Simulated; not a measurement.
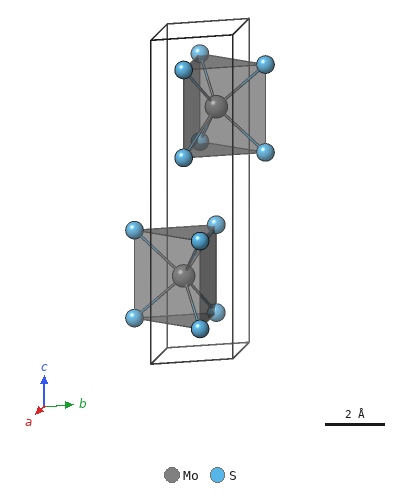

Fig. 1: The structure as given in the input (polyhedral view of the cell of the calculation, seen slightly off an axis; polyhedra are completed across the faces of the cell).

## MoS2: single-point calculation

System: MoS2 (6 atoms in the cell).
Method: DFT LDA+D3(BJ), scalar-relativistic, plane waves, PAW, PAW set soft_1, no spin polarisation.

The structure derives from a Materials Project entry. Figures and captions count atoms from 1; the log counts them from 0 in places.

**The input**
```yaml
crystal:
  lattice:
    - [2.9615, 0.0, 0.0]
    - [-1.48075, 2.5647342333, 0.0]
    - [0.0, 0.0, 11.2806]
  atoms:
    - { symbol: Mo, position: [0.6666666667, 0.3333333333, 0.2499200407] }
    - { symbol: Mo, position: [0.3333333333, 0.6666666667, 0.7500799593] }
    - { symbol: S, position: [0.3333333333, 0.6666666667, 0.3856050829] }
    - { symbol: S, position: [0.6666666667, 0.3333333333, 0.8857676408] }
    - { symbol: S, position: [0.3333333333, 0.6666666667, 0.1142323592] }
    - { symbol: S, position: [0.6666666667, 0.3333333333, 0.6143949171] }
basis:
  ecutwfc: 420
kpoints:
  mp_grid: { grid: [12, 12, 4] }
hamiltonian:
  xc: lda
  pseudopotentials: { kind: paw, paw: { folder: soft_1 } }
  dispersion: d3bj
scf:
  occupations: { method: gaussian, width: 0.05 }
output:
  forces: true
  stress: true
  eigenvalues: true
  write_density: true
  write_potential: true
  elf: true
  volumetric_format: npy
```

Run on 4 threads of Arm Neoverse N1, 98 GiB of memory available, shared host.

Run as:
```bash
dft run input.yaml --threads 4 --pin off --max-ram 8192MiB --backend cpu --events-out ev --progress --plain --runs-dir out
```

**The program's output**
```
Warning: [file] the record states the generating functional pbe (its physics header spells it `PBE`), which answers neither for hamiltonian.xc's functional nor for the lda family's — results may be inconsistent (PPs are generated against a specific XC)
Warning: [file] the record states the generating functional pbe (its physics header spells it `PBE`), which answers neither for hamiltonian.xc's functional nor for the lda family's — results may be inconsistent (PPs are generated against a specific XC)
Warning: the engine holds no damping parameters fitted to this dispersion correction and functional, so the run takes those fitted to pbe (hamiltonian.dispersion, under Limitations)
Engine: dft, aarch64-unknown-linux-gnu
Pseudopotentials: kind: paw
Pseudopotential: Mo, paw, valence charge 14, recommended cutoff 420 eV (normal), [file]
Pseudopotential: S, paw, valence charge 6, recommended cutoff 420 eV (normal), [file]
Functional definition: SPW92
  exchange = slater_x
  correlation = pw_c
Crystal: 6 atoms, lattice volume = 85.681 Å³
Basis set: ecut = 420 eV, 1645 PW (Γ)
Bands: 32, of which v1, the nominal top of the filled ones, is band 26 counted from 1 (25 counted from 0)
Symmetry: 12 space group operations
Space group: P-3m1 (ITA 164), of the structure as read, at distance tolerance 4.4e-5 Å
k-points: 69 of 576
Non-local potential: Mo, projectors of the file, l = 0: 3, l = 1: 2, l = 2: 2, l = 3: 1
Non-local potential: S, projectors of the file, l = 0: 2, l = 1: 2, l = 2: 1
PAW form: soft (Blöchl's): semilocal exchange-correlation on the pseudo side does not see the compensation charge
PAW frozen core: Mo, regenerated for the run's functional, and the local potential with it (the file was generated under x = pbe(κ = 0.804, μ = 0.2195149727645171), c = pbe(β = 0.06672455060314922))
PAW frozen core: S, regenerated for the run's functional, and the local potential with it (the file was generated under x = pbe(κ = 0.804, μ = 0.2195149727645171), c = pbe(β = 0.06672455060314922))
PAW one-centre angular grid: Mo, 590 points (default); XC on 64 Gauss nodes
PAW one-centre angular grid: S, 110 points (default); XC on 64 Gauss nodes
Initial density: superposition of atomic densities (chi_scale 0.1, normalization cell, long waves kept (reshape's long-wave potential 0.05 eV rms))
Initial wavefunctions: pseudopotential atomic-orbital guess
Functional: x = slater, c = lda
SCF iter   1: F=—  HF=-13173.923529 eV  |F-HF|=—  |Δ(HF+E_count)|=         —  Δρ=6.37e-2  dr2=5.45e0  ethr=3.10e-3  ⟨swp⟩=9.6  Hψ=12428  notcnv=0
preconditioner: auto → none  [insulator: Δε(μ)=0.134 eV  Ē_g=8.989 eV  σ=0.050 eV  W_gap=0.92  n_scr=14 (ndim 8)  ℏωp=24.1 eV  f_vac=0.000  D(μ)=0.03/eV (n_scr^D=0)  ε∞_Penn≈8.2]
SCF iter   2: F=—  HF=-13172.219992 eV  |F-HF|=—  |Δ(HF+E_count)|=    1.70e0  Δρ=2.54e-2  dr2=8.73e-1  ethr=3.10e-3  ⟨swp⟩=4.6  Hψ=6558  notcnv=0  defer=100
SCF iter   3: F=—  HF=-13172.051230 eV  |F-HF|=—  |Δ(HF+E_count)|=   1.69e-1  Δρ=1.31e-2  dr2=7.31e-2  ethr=1.68e-3  ⟨swp⟩=3.0  Hψ=3570  notcnv=0  defer=100
SCF iter   4: F=—  HF=-13172.030667 eV  |F-HF|=—  |Δ(HF+E_count)|=   2.06e-2  Δρ=1.55e-3  dr2=2.04e-3  ethr=1.40e-4  ⟨swp⟩=2.3  Hψ=3605  notcnv=0  defer=98
SCF iter   5: F=—  HF=-13172.030445 eV  |F-HF|=—  |Δ(HF+E_count)|=   2.22e-4  Δρ=2.64e-4  dr2=2.87e-5  ethr=3.92e-6  ⟨swp⟩=2.7  Hψ=3833  notcnv=0  defer=98
SCF iter   6: F=—  HF=-13172.030447 eV  |F-HF|=—  |Δ(HF+E_count)|=   2.15e-6  Δρ=4.05e-5  dr2=1.72e-6  ethr=5.51e-8  ⟨swp⟩=2.2  Hψ=3677  notcnv=0  defer=98
SCF iter   7: F=—  HF=-13172.030446 eV  |F-HF|=—  |Δ(HF+E_count)|=   2.16e-7  Δρ=1.10e-5  dr2=4.46e-7  ethr=3.31e-9  ⟨swp⟩=2.1  Hψ=3435  notcnv=0  defer=98
SCF iter   8: F=-13172.030446 eV  HF=-13172.030446 eV  |F-HF|=2.35e-8  |Δ(HF+E_count)|=   4.68e-8  Δρ=3.46e-6  dr2=2.69e-8  ethr=1.92e-10  ⟨swp⟩=16.9  Hψ=19157  notcnv=0
SCF 1 converged in 8 iterations: F = -13172.030446 eV  dr2 = 2.69e-8
  greatest PAW one-centre occupation: 0.998 electrons in one spin orbital (limit 2), on the Mo atom at site 1 (counted from 0), in its partial waves of l = 0
```

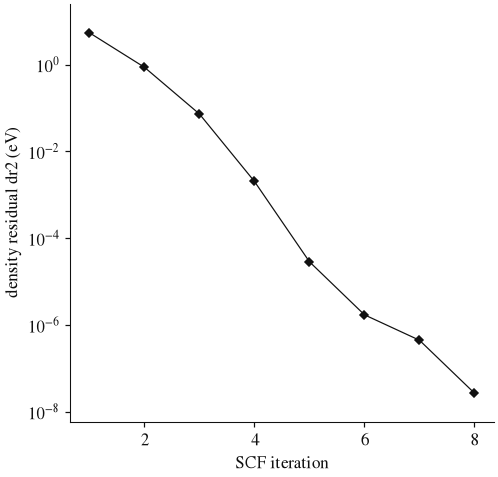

Fig. 2: Convergence of the self-consistent field: density residual dr2 against the SCF iteration. The residual falls at every step.

```
SCF converged after 8 iterations
Free energy (F): -13172.030446 eV
Harris-Foulkes:  -13172.030446 eV  (|F-HF|=2.35e-8)
Internal energy: -13172.030446 eV  (E = F + TS)
E sigma→0 (E₀):  -13172.030446 eV
Entropy (-TS):   -0.000000 eV (-0.000 meV/atom)
Fermi energy:    15.104476 eV
--- Per-component energies (eV) ---
  E_band       = -133.117219
  E_kinetic    = 1303.689482
  E_local      = -3281.299614  (includes V_loc(G=0)·N_el)
  E_nonlocal   = 451.316962
  E_hartree    = 1275.438441
  E_xc         = -716.556150
  E_vxc        = -787.807292  (∫ρ·V_xc dr)
  E_paw        = -8509.442202  (= ΣΔE_a)
  E_vpaw       = -369.890990  (= ΣTr[D̂ρ^β])
  E_aug_tail   = 0.000101  (compensation charges beyond the density's cutoff)
  E_ewald      = -3693.530311
  E_disp       = -3.205575  (pairwise vdW)
  E_core_change = 1.558422  (= ΣΔE_core)
  E_smearing   = -0.000000  (= −TS)
  E_closure    = -0.000000  (closes the sum)
  Σ components = -13172.030446   (vs F -13172.030446, Δ=0.00e0)
--- Forces (eV/Å), atoms counted from 1 ---
  atom   1  Mo    -0.00000000     0.00000000     0.00099873
  atom   2  Mo     0.00000000    -0.00000000    -0.00099873
  atom   3  S      0.00000000    -0.00000000     1.65363023
  atom   4  S      0.00000000     0.00000000     1.64885527
  atom   5  S      0.00000000    -0.00000000    -1.64885527
  atom   6  S     -0.00000000     0.00000000    -1.65363023
  max |Σ_I F_I| component: 2.22e-16 eV/Å
--- Stress (GPa, compression-positive) ---
       23.547394       0.000000       0.000000
        0.000000      23.547394      -0.000000
        0.000000      -0.000000      21.002832
  P = ⅓ Tr σ = 22.6992 GPa (226.992 kbar)
--- Band table (eV; the first three rows and the last of 69) ---
  k-point 0: bands = ["-46.5552", "-46.5552", "-20.9865", "-20.9858", "-20.4275", "-20.4275", "-20.4275", "-20.4275", "-1.5959", "-0.8918", "-0.2494", "0.9178", "6.3483", "8.1827", "10.0379", "11.0740", "11.0740", "11.0973", "11.0973", "12.4337", "12.4337", "12.5440", "12.5440", "12.6577", "13.9450", "14.9705", "17.2518", "17.2518", "17.3004", "17.3004", "17.3890", "17.3890"]
  k-point 1: bands = ["-46.5552", "-46.5552", "-20.9864", "-20.9859", "-20.4275", "-20.4275", "-20.4275", "-20.4275", "-1.5332", "-1.0843", "0.0025", "0.7772", "6.5537", "7.7755", "10.5024", "11.0772", "11.0772", "11.0937", "11.0937", "12.2090", "12.4497", "12.4497", "12.5277", "12.5277", "14.2354", "14.8882", "17.2461", "17.2461", "17.2593", "17.2593", "17.4897", "17.4897"]
  k-point 2: bands = ["-46.5552", "-46.5552", "-20.9862", "-20.9862", "-20.4275", "-20.4275", "-20.4275", "-20.4275", "-1.3538", "-1.3506", "0.4226", "0.4259", "7.0904", "7.0943", "11.0852", "11.0852", "11.0853", "11.0853", "11.3635", "11.3663", "12.4882", "12.4882", "12.4888", "12.4888", "14.6326", "14.6388", "17.2398", "17.2398", "17.2406", "17.2406", "17.6544", "17.6544"]
  k-point 68: bands = ["-46.4431", "-46.4431", "-21.0290", "-21.0290", "-20.9365", "-20.9365", "-20.7868", "-20.7868", "1.6051", "1.6051", "1.9152", "1.9152", "7.2759", "7.2775", "8.2684", "8.2684", "9.0505", "9.0526", "9.3997", "9.3997", "11.1069", "11.1069", "11.3800", "11.3800", "13.7547", "13.7561", "16.3022", "16.3022", "16.7001", "16.7043", "18.1570", "18.1570"]
```

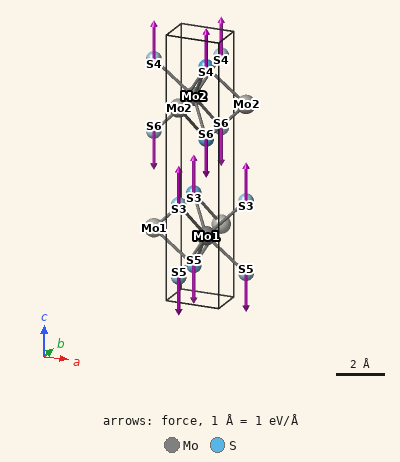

Fig. 3: Forces on the atoms as pink arrows (ball-and-stick view of the cell of the calculation, seen slightly off an axis; neighbours outside the cell are drawn fainter; atoms are numbered from 1 in the order of the input). The largest act on all 4 S atoms (1.65 eV/Å). The geometry is not a stationary point of this energy.

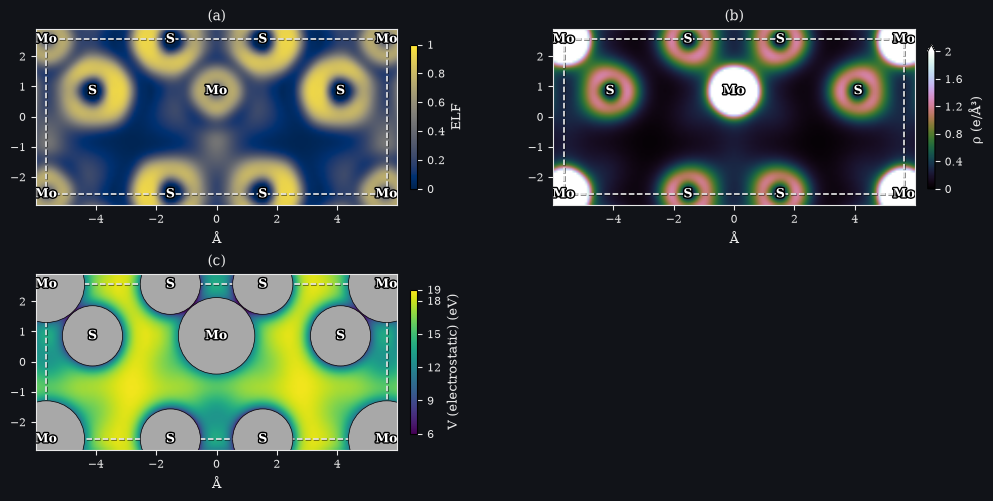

Fig. 4: (a) electron localisation function; (b) valence pseudo-density; (c) electrostatic potential energy of an electron on the (110) plane of the conventional cell. Grey discs, where drawn, cover atomic cores. Mo–S (2.29 Å): ρ at the midpoint is about 0.74 e/Å³; the ELF is about 0.45 at the midpoint. Away from the nuclei the density in this plane falls to 0.03 e/Å³ at its lowest. The strong features right at Mo lie inside the PAW spheres (semicore, d or f shells) and say nothing about bonding. Outside the cores the potential energy rises away from the atoms and is highest about 2.1 Å from the nearest atoms; outside the discs it spans about 13 eV, and its zero is arbitrary. Core electrons are frozen (PAW), so the fields are smoothed inside the atomic spheres.

**Results in brief**

- outcome: converged
- space group (tolerance 0.01 Å): P6₃/mmc (194)
- electrons treated: 52
- free energy: −13172.0304 eV
- Fermi energy: 15.104 eV
- gap on the k-point mesh: 0.28 eV
- pressure: 22.70 GPa
- largest force (length of the vector): 1.654 eV/Å
- wall time: 8.3 s (CPU time 31 s)
- peak memory: 0.45 GiB

Notes on the run: the PAW datasets were made with another functional; the dispersion correction has no parameters fitted for this combination and takes those fitted for PBE. The cell is under a pressure of 23 GPa at this level, so it is not at its equilibrium volume.
